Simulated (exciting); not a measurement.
# X-ray absorption near the Mg K edge of MgO from the Bethe–Salpeter equation

MgO (space group P6₃mc, No. 186); a = 3.308 Å and c = 4.983 Å. The absorbing Mg atom has four O at 1.97 to 1.99 Å as nearest neighbours. The all-electron program exciting solved the Bethe–Salpeter equation for the Mg K edge on LDA bands, with 19 empty bands on 5 × 5 × 3 k-points and a Lorentzian half width of 0.45 eV. The legend names which part of the interaction between the excited electron and the core hole is kept.

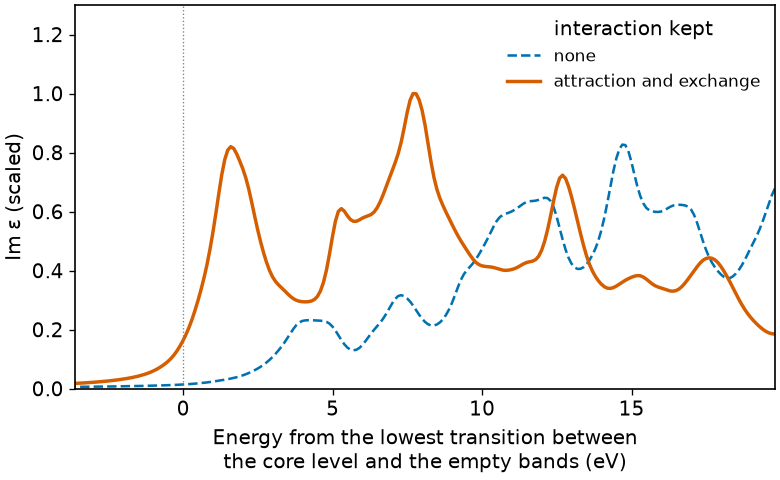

In the range drawn the curve without any interaction is highest at 14.7 eV, the one with the full interaction at 7.7 eV. Of the absorption drawn, the part below 3 eV rises from 2 to 18 %: the attraction between the electron and the hole moves weight down. The first bright line lies 0.1 eV above the plot's zero but 0.5 eV below the lowest transition that this mesh of k-points holds: the core hole attracts the electron, but whether it binds it this run doesn't tell. On 75 k-points such energies aren't converged. Leaving out the exchange part of the interaction changes the curve by at most 1 % of its height. With 75 k-points the small features at higher energy aren't all real. Absolute edge energies aren't given, since Kohn–Sham levels miss them by far. This is not the usual form of MgO, which has the space group Fm3̄m.

Values given without a source come from calculations.

Measured cost of this study's runs, whether or not they are used above (exciting, LDA, LAPW, MgO, 4 atoms, k-mesh 5×5×3), on shared hosts:

| run | empty bands | hardware | runs | wall time |
| --- | --- | --- | --- | --- |
| SCF | – | 2 MPI ranks of Arm Neoverse V2 | 2 | 42 to 46 s each |
| core-level BSE | 19 | 2 MPI ranks of Arm Neoverse V2 | 1 | 20 min |
| independent-particle core spectrum, from stored matrix elements | 19 | 2 threads of Arm Neoverse V2 | 1 | 1.5 s |
| core-level BSE without exchange, from stored matrix elements | 19 | 2 threads of Arm Neoverse V2 | 1 | 20 s |

Each time is that of one step. Some steps read the files of earlier runs, which need not all be listed here.
